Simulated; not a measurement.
# K: phonon widths from electron–phonon coupling

K, cubic, space group Im3̄m (No. 229), a = 5.286 Å. Computed with PBE: phonons by linear response on 4 × 4 × 4 wavevectors and couplings interpolated to a 16 × 16 × 16 mesh, at the computed lattice constants. The area of each dot shows the half width of that phonon.

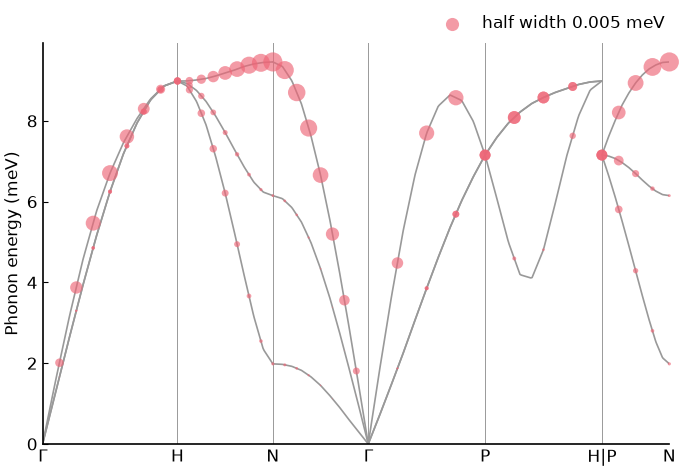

Phonons decay into electron–hole pairs, which gives them a width. The largest half width on these lines is 0.011 meV, for a phonon of 9.5 meV at N. Dots stand at the 35 wavevectors for which widths are at hand; bare stretches of the lines say nothing on damping. Summed over the whole zone the coupling constant is λ = 0.14. Halving the mesh of the coupling within this run changes λ by 3 %, so it is settled no better than that.

The run (DFPT phonons and electron-phonon coupling, PBE, K, 1 atom, k-mesh 12×12×12, cutoff 420 eV, q-mesh 4×4×4, dense mesh 16×16×16) took 4 min on 4 threads of Arm Neoverse V2, shared host.
